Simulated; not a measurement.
# Angle-resolved view of bilayer ScCl3, part 3 of 3

How far below the vacuum do the levels of bilayer ScCl3 lie, and where along the normal do they sit?

DFT, PBEsol, plane-wave PAW, default files, scalar-relativistic (the session's first sound run).

So far, ionisation potential, upper face (eV): step 3 (relaxation) 8.14; step 4 (layer-resolved bands, DOS and potential) 8.11.

**5. With r²SCAN**

This step: DFT, r2SCAN, plane-wave PAW, default files, scalar-relativistic.

The run is repeated with r²SCAN on the same cell, to see how much the levels hang on the functional.

Contents of input.yaml:

```yaml
crystal:
  lattice:
    - [6.3840000001, 0.0, 0.0]
    - [-3.1920000001, 5.5287061779, 0.0]
    - [0.0, 0.0, 23.8425866667]
  atoms:
    - { symbol: Cl, position: [0.6967982701, 0.6668401971, 0.6794445057] }
    - { symbol: Cl, position: [-0.029958073, 0.3032017299, 0.6794445057] }
    - { symbol: Cl, position: [0.3331598029, 1.029958073, 0.6794445057] }
    - { symbol: Sc, position: [0.0, 0.0, 0.620466905] }
    - { symbol: Sc, position: [0.6666666667, 0.3333333333, 0.6205451024] }
    - { symbol: Cl, position: [-0.0285418908, 0.6662866365, 0.5619560241] }
    - { symbol: Cl, position: [0.6948285273, 1.0285418908, 0.5619560241] }
    - { symbol: Cl, position: [0.3337133635, 0.3051714727, 0.5619560241] }
    - { symbol: Cl, position: [1.0285418908, 0.3337133635, 0.4380439759] }
    - { symbol: Cl, position: [0.3051714727, -0.0285418908, 0.4380439759] }
    - { symbol: Cl, position: [0.6662866365, 0.6948285273, 0.4380439759] }
    - { symbol: Sc, position: [0.3333333333, 0.6666666667, 0.3794548976] }
    - { symbol: Sc, position: [0.0, 0.0, 0.379533095] }
    - { symbol: Cl, position: [0.3032017299, 0.3331598029, 0.3205554943] }
    - { symbol: Cl, position: [1.029958073, 0.6967982701, 0.3205554943] }
    - { symbol: Cl, position: [0.6668401971, -0.029958073, 0.3205554943] }
kpoints:
  mp_grid: { grid: [6, 6, 1] }
scf:
  occupations: { method: fermi_dirac, width: 0.02 }
  n_extra_bands: 22
hamiltonian:
  xc: r2scan
  pseudopotentials: { kind: paw }
output:
  forces: true
  write_potential: true
  volumetric_format: []
  eigenstates:
    kpoints:
      - [0.33333333, 0.33333333, 0.0]
      - [0.3125, 0.3125, 0.0]
      - [0.29166667, 0.29166667, 0.0]
      - [0.27083333, 0.27083333, 0.0]
      - [0.25, 0.25, 0.0]
      - [0.22916667, 0.22916667, 0.0]
      # [... 30 more points ...]
      - [0.375, 0.25, 0.0]
      - [0.35416667, 0.29166667, 0.0]
    e_range: [-8.0, 6.0]
    unfold:
      supercell_matrix: [[1, 0, 0], [0, 1, 0], [0, 0, 1]]
      layers:
        axis: 3
        edges: [0.152788, 0.408788, 0.411805, 0.588195, 0.591249, 0.84721]
```

Run with:

```sh
> dft run input.yaml --threads 8 --pin off --max-ram 20480MiB --backend cpu --events-out ev --progress --plain --runs-dir out
```

Numbers of over 12 decimals in the logs are rounded to 6 here.

The log of the run:

```text
[...]
Crystal: 16 atoms, lattice volume = 841.530 Å³
Basis set: ecut = 500 eV, 21417 PW (Γ), exchange–correlation on 192×192×720 points (64 copies of the dense FFT grid, shifted against one another)
Bands: 86, of which v1, the nominal top of the filled ones, is band 64 counted from 1 (63 counted from 0)
Symmetry: 6 space group operations
[...]
k-points: 8 of 36
[...]
SCF iter   1: F=—  HF=-21603.522259 eV  |F-HF|=—  |Δ(HF+E_count)|=         —  Δρ=5.15e-3  dr2=3.09e-1  dr2_τ=9.65e-2  ethr=1.77e-3  ⟨swp⟩=6.5  Hψ=2804  notcnv=0  defer=6
[...]
SCF iter   8: F=-21603.623131 eV  HF=-21603.623131 eV  |F-HF|=4.78e-9  |Δ(HF+E_count)|=   1.51e-7  Δρ=6.88e-7  dr2=8.24e-9  dr2_τ=5.92e-10  ethr=7.81e-11  ⟨swp⟩=19.8  Hψ=5304  notcnv=0
SCF 1 converged in 8 iterations: F = -21603.623131 eV  dr2 = 8.24e-9
[...]
SCF converged after 8 iterations
Free energy (F): -21603.623131 eV
[...]
Internal energy: -21603.623131 eV  (E = F + TS)
E sigma→0 (E₀):  -21603.623131 eV
Fermi energy:    -1.477136 eV
[...]
--- Forces (eV/Å), atoms counted from 1 ---
  atom   1  Cl    -0.10929869    -0.00011437     0.18505889
  atom   2  Cl     0.05455030     0.09471263     0.18505889
  atom   3  Cl     0.05474839    -0.09459826     0.18505889
  atom   4  Sc     0.00000000    -0.00000000     0.04858996
  atom   5  Sc     0.00000000     0.00000000     0.05249594
  atom   6  Cl     0.11844552    -0.00300436    -0.12638149
  atom   7  Cl    -0.06182461    -0.10107465    -0.12638149
  atom   8  Cl    -0.05662091     0.10407901    -0.12638149
  atom   9  Cl    -0.11844552     0.00300436     0.12638149
  atom  10  Cl     0.06182461     0.10107465     0.12638149
  atom  11  Cl     0.05662091    -0.10407901     0.12638149
  atom  12  Sc     0.00000000    -0.00000000    -0.05249594
  atom  13  Sc     0.00000000     0.00000000    -0.04858996
  atom  14  Cl     0.10929869     0.00011437    -0.18505889
  atom  15  Cl    -0.05455030    -0.09471263    -0.18505889
  atom  16  Cl    -0.05474839     0.09459826    -0.18505889
  max |Σ_I F_I| component: 4.86e-17 eV/Å
--- Band table (eV; the first three rows and the last of 8) ---
  k-point 0: bands = [... 60 lower, -3.7459, -3.7435, -3.7123, -3.7123, 1.0346, 1.0346, 1.0465, 1.0465, ... 18 higher]
  k-point 1: bands = [... 60 lower, -3.8553, -3.7941, -3.7470, -3.6604, 0.9110, 0.9153, 0.9594, 1.0084, ... 18 higher]
  k-point 2: bands = [... 60 lower, -3.8334, -3.7749, -3.7493, -3.6828, 0.7926, 0.7980, 0.8193, 0.8483, ... 18 higher]
  k-point 7: bands = [... 60 lower, -3.8868, -3.8205, -3.8205, -3.7897, 0.7061, 0.7296, 0.7296, 0.7525, ... 18 higher]
```

It took 36 s on 8 threads of AMD EPYC 7B13 (Zen 3), shared host; peak memory 5.7 GiB.

Numbers from this step:

```yaml
free_energy: -21603.6231 eV
fermi_energy: -1.477 eV
gap_on_the_k_mesh: 4.366 eV
ionisation_potential_upper_face: 8.520 eV
upper_vacuum_level_less_the_lowest_empty_level_kohn_sham_affinity: 4.154 eV
ionisation_potential_lower_face: 8.520 eV
```

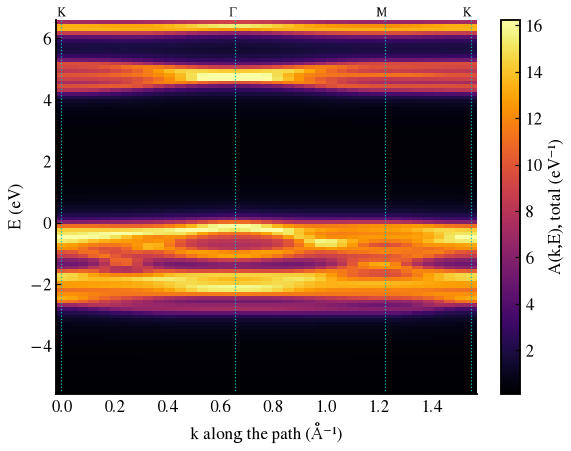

A(k,E), total over k along the path and E. Zero: valence-band maximum.

Peaks of A(k,E) at the labelled points: for each region the eleven nearest the zero at most, each over 6 % of that point's highest, and the highest may be left out; weight and spread sum the levels within three half widths or 0.3 eV, so near peaks share levels. Peaks of the spectral function, the first 40 of 74 rows:

| point | weight on | E (eV) | A (1/eV) | weight near the peak | rms spread of levels (eV) |
| --- | --- | --- | --- | --- | --- |
| K | total | -2.4 | 13.39 | 10 | 0.186 |
| K | total | -2.08 | 12.7 | 15 | 0.28 |
| K | total | -1.76 | 15.06 | 11 | 0.173 |
| K | total | -0.5 | 16.77 | 16 | 0.239 |
| K | total | 4.4 | 10.05 | 8 | 0.2 |
| K | total | 4.78 | 9.823 | 12 | 0.308 |
| K | total | 5.12 | 10.44 | 8 | 0.185 |
| K | total | 6.34 | 14.36 | 8 | 0.072 |
| K | top | -2.44 | 3.427 | 2.847 | 0.2 |
| K | top | -2.06 | 4.352 | 4.528 | 0.258 |
| K | top | -1.8 | 4.692 | 3.66 | 0.172 |
| K | top | -0.5 | 4.812 | 4.575 | 0.239 |
| K | top | 4.4 | 4.126 | 3.406 | 0.202 |
| K | top | 4.8 | 4.334 | 5.174 | 0.305 |
| K | top | 5.12 | 4.604 | 3.552 | 0.184 |
| K | top | 6.34 | 6.068 | 3.378 | 0.072 |
| K | middle | -2.4 | 6.342 | 4.154 | 0.156 |
| K | middle | -1.72 | 5.694 | 3.536 | 0.163 |
| K | middle | -0.48 | 6.946 | 6.623 | 0.239 |
| K | middle | 4.4 | 1.62 | 1.061 | 0.177 |
| K | middle | 4.72 | 1.105 | 1.464 | 0.315 |
| K | middle | 5.12 | 1.072 | 0.783 | 0.198 |
| K | middle | 6.34 | 2.003 | 1.124 | 0.073 |
| Γ | total | -2.78 | 7.44 | 3 | 0.044 |
| Γ | total | -2.06 | 15.94 | 15 | 0.223 |
| Γ | total | -1.74 | 14.69 | 10 | 0.156 |
| Γ | total | -1.04 | 13.55 | 7 | 0.129 |
| Γ | total | -0.12 | 16.18 | 11 | 0.159 |
| Γ | total | 4.72 | 19.46 | 12 | 0.11 |
| Γ | total | 6.38 | 15.76 | 8 | 0.048 |
| Γ | top | -2.78 | 2.063 | 0.819 | 0.043 |
| Γ | top | -2.04 | 5.25 | 4.512 | 0.213 |
| Γ | top | -1.74 | 4.51 | 3.4 | 0.158 |
| Γ | top | -1.04 | 4.129 | 2.139 | 0.13 |
| Γ | top | -0.12 | 4.531 | 3.065 | 0.163 |
| Γ | top | 4.72 | 8.317 | 5.189 | 0.111 |
| Γ | top | 6.38 | 6.691 | 3.398 | 0.048 |
| Γ | middle | -2.78 | 3.195 | 1.314 | 0.045 |
| Γ | middle | -2.22 | 6.796 | 3.859 | 0.131 |
| Γ | middle | -1.74 | 5.465 | 3.088 | 0.141 |

The planar mean, electrostatic potential oscillates, so the rows of the table below give means over windows of 2 Å about each position, cut where the curve ends. Its maxima inside the range that stand out by 2 % of the span (Å: eV): 8.5: 0.117, 9.7: 0.0744, 11.9: 8.03, 14.2: 0.0744, 15.4: 0.117. Its minima: 7.7: -2.78, 9.0: -2.61, 10.3: -2.87, 13.5: -2.87, 14.8: -2.61, 16.2: -2.78.

From the valence-band maximum. The planar mean, electrostatic potential by z; means over each step:

| z (Å) | planar mean, electrostatic potential (eV) |
| --- | --- |
| 0 | 8.52 |
| 2 | 8.52 |
| 4 | 8.52 |
| 6 | 7.86 |
| 8 | -0.951 |
| 10 | -1.29 |
| 12 | 6.18 |
| 14 | -1.58 |
| 16 | -0.380 |
| 18 | 8.14 |
| 20 | 8.52 |
| 22 | 8.52 |

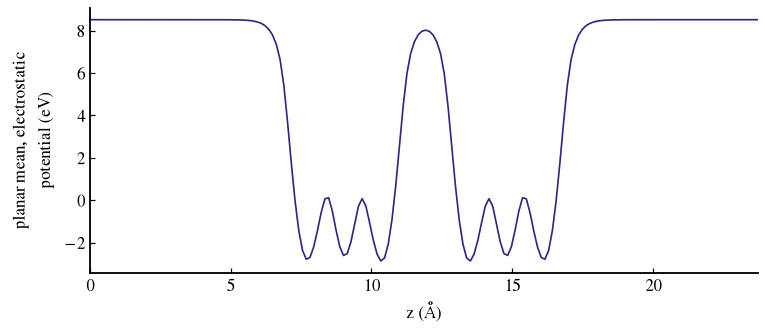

Planar mean, electrostatic potential against z.

Levels are drawn here with a half width of 0.15 eV, so heights of A(k,E) don't compare between steps with other widths.

Side by side:

| quantity | this run | base run | difference |
| --- | --- | --- | --- |
| ionisation potential, upper face (eV) | 8.5202 | 8.1132 | 0.407 |
| upper vacuum level less the lowest empty level (Kohn–Sham affinity) (eV) | 4.1537 | 4.2476 | -0.0939 |
| gap on the k-mesh (eV) | 4.3665 | 3.8656 | 0.501 |

One result that differs is the gap on the k-mesh, 4.37 eV against 3.87 eV.

**6. Constant-energy maps**

This step: DFT, PBEsol, plane-wave PAW, default files, scalar-relativistic.

Analysers record intensity over the zone at fixed energy, so the same weights are taken on a square grid of wave vectors.

Changes to input.yaml since step 5:

```diff
@@ -28,3 +28,3 @@
 hamiltonian:
-  xc: r2scan
+  xc: pbesol
   pseudopotentials: { kind: paw }
@@ -36,12 +36,12 @@
     kpoints:
-      - [0.33333333, 0.33333333, 0.0]
-      - [0.3125, 0.3125, 0.0]
-      - [0.29166667, 0.29166667, 0.0]
-      - [0.27083333, 0.27083333, 0.0]
-      - [0.25, 0.25, 0.0]
-      - [0.22916667, 0.22916667, 0.0]
-      # [... 30 more points ...]
-      - [0.375, 0.25, 0.0]
-      - [0.35416667, 0.29166667, 0.0]
-    e_range: [-8.0, 6.0]
+      - [0.2836882, -0.2621883, 0.0]
+      - [0.3732271, -0.3069578, 0.0]
+      - [0.4627661, -0.3517273, 0.0]
+      - [-0.4476949, -0.3964968, 0.0]
+      - [-0.3581559, -0.4412663, 0.0]
+      - [-0.2686169, -0.4860358, 0.0]
+      # [... 137 more points ...]
+      - [-0.089539, 0.0447695, 0.0]
+      - [0.0, 0.0, 0.0]
+    e_range: [-3.0, 1.5]
     unfold:
```

The log of the run:

```text
[...]
Crystal: 16 atoms, lattice volume = 841.530 Å³
Basis set: ecut = 420 eV, 16507 PW (Γ), exchange–correlation on 90×90×320 points (8 copies of the dense FFT grid, shifted against one another)
Bands: 86, of which v1, the nominal top of the filled ones, is band 64 counted from 1 (63 counted from 0)
Symmetry: 6 space group operations
[...]
k-points: 8 of 36
[...]
SCF iter   1: F=—  HF=-21209.291411 eV  |F-HF|=—  |Δ(HF+E_count)|=         —  Δρ=2.97e-3  dr2=1.40e-1  ethr=1.77e-3  ⟨swp⟩=7.0  Hψ=2930  notcnv=0  defer=6
[...]
SCF iter   8: F=-21209.260845 eV  HF=-21209.260845 eV  |F-HF|=2.71e-9  |Δ(HF+E_count)|=   1.03e-9  Δρ=8.62e-7  dr2=1.00e-8  ethr=7.81e-11  ⟨swp⟩=20.9  Hψ=5234  notcnv=0
SCF 1 converged in 8 iterations: F = -21209.260845 eV  dr2 = 1.00e-8
[...]
SCF converged after 8 iterations
Free energy (F): -21209.260845 eV
[...]
Internal energy: -21209.260845 eV  (E = F + TS)
E sigma→0 (E₀):  -21209.260845 eV
Fermi energy:    -1.358427 eV
[...]
--- Forces (eV/Å), atoms counted from 1 ---
  atom   1  Cl     0.00729214     0.00007801     0.03166470
  atom   2  Cl    -0.00357851    -0.00635419     0.03166470
  atom   3  Cl    -0.00371363     0.00627618     0.03166470
  atom   4  Sc    -0.00000000    -0.00000000     0.04519868
  atom   5  Sc    -0.00000000     0.00000000     0.04955424
  atom   6  Cl    -0.00186109     0.00118158     0.00881681
  atom   7  Cl     0.00195382     0.00102096     0.00881681
  atom   8  Cl    -0.00009273    -0.00220254     0.00881681
  atom   9  Cl     0.00186109    -0.00118158    -0.00881681
  atom  10  Cl    -0.00195382    -0.00102096    -0.00881681
  atom  11  Cl     0.00009273     0.00220254    -0.00881681
  atom  12  Sc     0.00000000    -0.00000000    -0.04955424
  atom  13  Sc     0.00000000     0.00000000    -0.04519868
  atom  14  Cl    -0.00729214    -0.00007801    -0.03166470
  atom  15  Cl     0.00357851     0.00635419    -0.03166470
  atom  16  Cl     0.00371363    -0.00627618    -0.03166470
  max |Σ_I F_I| component: 6.94e-18 eV/Å
--- Band table (eV; the first three rows and the last of 8) ---
  k-point 0: bands = [... 60 lower, -3.3672, -3.3672, -3.3301, -3.3301, 0.9126, 0.9126, 0.9140, 0.9253, ... 18 higher]
  k-point 1: bands = [... 60 lower, -3.4861, -3.4172, -3.3685, -3.2908, 0.7834, 0.7875, 0.8290, 0.8775, ... 18 higher]
  k-point 2: bands = [... 60 lower, -3.4678, -3.4025, -3.3768, -3.3148, 0.6613, 0.6688, 0.6915, 0.7167, ... 18 higher]
  k-point 7: bands = [... 60 lower, -3.5228, -3.4549, -3.4549, -3.4266, 0.5748, 0.5990, 0.5990, 0.6238, ... 18 higher]
```

Run time: 62 s. Hardware: 8 threads; peak memory 6.8 GiB; 8 min of CPU time.

Numbers from this step:

| Item | Value |
| --- | --- |
| free energy | -21209.2608 eV |
| Fermi energy | -1.358 eV |
| gap on the k-mesh | 3.866 eV |
| ionisation potential, upper face | 8.113 eV |
| upper vacuum level less the lowest empty level (Kohn–Sham affinity) | 4.248 eV |
| ionisation potential, lower face | 8.113 eV |

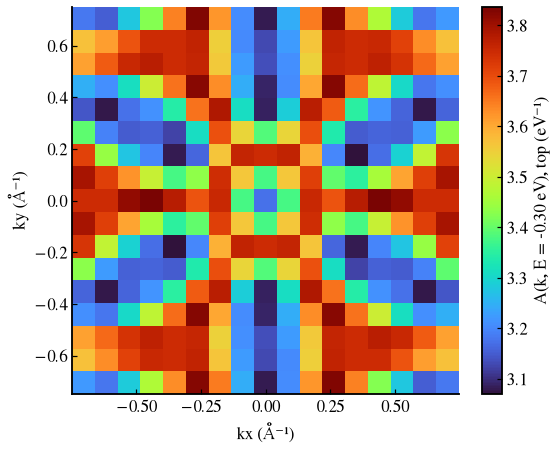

A(k, E = -0.30 eV), top over kx and ky. Zero: valence-band maximum; centre [0, 0, 0]; axes [1, 0, 0], [0, 1, 0].

Levels are drawn here with a half width of 0.2 eV, so heights of A(k,E) don't compare between steps with other widths.

In the map at -0.30 eV the intensity peaks 0.44 Å⁻¹ from the map's centre (the map runs past the first zone), and 100 % of the points pass 30 % of that peak; the grid step of 0.09 Å⁻¹ is coarse against sharp contours.

**7. Summary of results**

| Property | Result |
| --- | --- |
| ionisation potential | 8.11 eV |
| electron affinity (Kohn–Sham) | 4.25 eV |

What this shows: The valence top of bilayer ScCl3 lies 8.11 eV below the vacuum and the lowest empty level 4.25 eV. The scalar-relativistic gap is 0.78 eV wider than in the crystal as given, the usual direction, since the bands that disperse along the stacking narrow in few sheets; relaxation of the sheet may add to it. At 21.2 eV the valence spectrum has its highest listed peaks within 10.8 eV at 0.3 eV (Cl 3p) and 1.9 eV (Cl 3p). At 1486.7 eV the valence spectrum has its highest listed peaks within 13 eV at 0.3 eV (Cl 3p), 1.9 eV (Cl 3p) and 12.8 eV (Cl 3s). The shell named is the one with most of the intensity, cross sections included, not always the one with most states there. In the main run, from 1486.7 eV towards hard X-rays the Cl 3s share grows by 37 points, as its cross section falls more slowly with photon energy than those of the shells it gains on. With r²SCAN, the ionisation potential moves from 8.11 to 8.52 eV. The in-plane lattice is the parent's, not this functional's own, and band edges are sensitive to such strain. The affinity uses the Kohn–Sham gap, which is too small, so the true affinity is lower and the true ionisation potential usually higher.

[Logs are printed without paths, hosts, clocks, repeated set-up lines and the standing remarks that a program may print on its own settings, such as how far it seeks lower states.]

[Hosts, paths, dates, database ids (printed as entryN), source tags and the programs' standing remarks are cut or masked in the printed files.]

[Maps of the electrostatic potential energy from the program leave out the sawtooth potential of an applied field or a dipole correction, so their vacuum need not be flat; work functions include it.]
